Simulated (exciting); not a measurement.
# X-ray absorption near the F K edge of TlF, electron and core hole interacting

TlF (space group P4/nmm, No. 129); a = 3.783 Å and c = 6.123 Å. The absorbing F atom has five Tl at 2.43 to 2.76 Å as nearest neighbours. The F K edge comes from the Bethe–Salpeter equation on LDA bands in exciting, an all-electron program, with 31 empty bands on 4 × 4 × 3 k-points and a Lorentzian half width of 0.45 eV. One curve leaves out the interaction between the excited electron and the core hole.

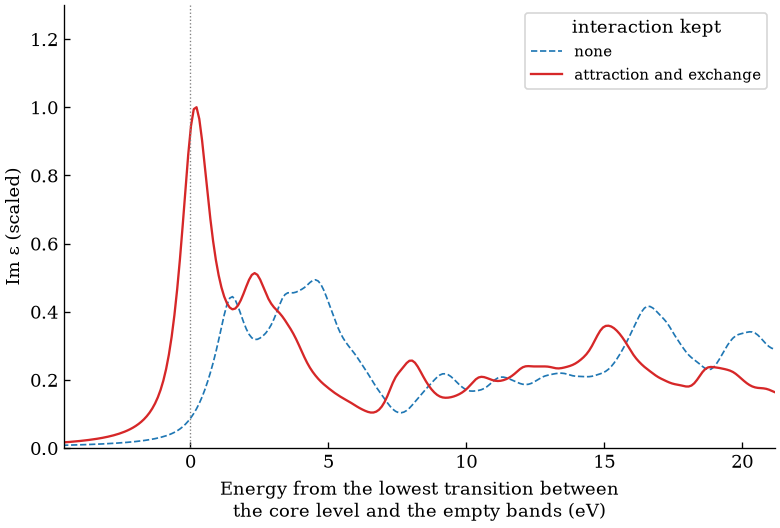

In the range drawn the curve without any interaction is highest at 4.5 eV, the one with the full interaction at 0.2 eV. Of the absorption drawn, the part below 3 eV rises from 17 to 37 %: the attraction between the electron and the hole moves weight down. The first bright line lies 0.5 eV below the plot's zero: there the electron is bound to the core hole, though the broadening merges the line with its neighbours. On 48 k-points such energies aren't converged. Leaving out the exchange part of the interaction changes the curve by at most 5 % of its height. Small wiggles at higher energy come partly from the coarse mesh. Absolute edge energies aren't given, since Kohn–Sham levels miss them by far.

Values given without a source come from calculations.

Wall times in the study that this comes from, which may hold more runs than are used here (exciting, LDA, LAPW, TlF, 4 atoms, k-mesh 4×4×3), on shared hosts:

| run | empty bands | hardware | runs | wall time |
| --- | --- | --- | --- | --- |
| SCF | – | 2 MPI ranks of Arm Neoverse V1 | 2 | 36 to 44 s each |
| core-level BSE | 31 | 2 MPI ranks of Arm Neoverse V1 | 1 | 27 min |
| independent-particle core spectrum, from stored matrix elements | 31 | 2 threads of Arm Neoverse V1 | 1 | 3 s |
| core-level BSE without exchange, from stored matrix elements | 31 | 2 threads of Arm Neoverse V1 | 1 | 27 s |

Each time is that of one step. Some steps read the files of earlier runs, which need not all be listed here.
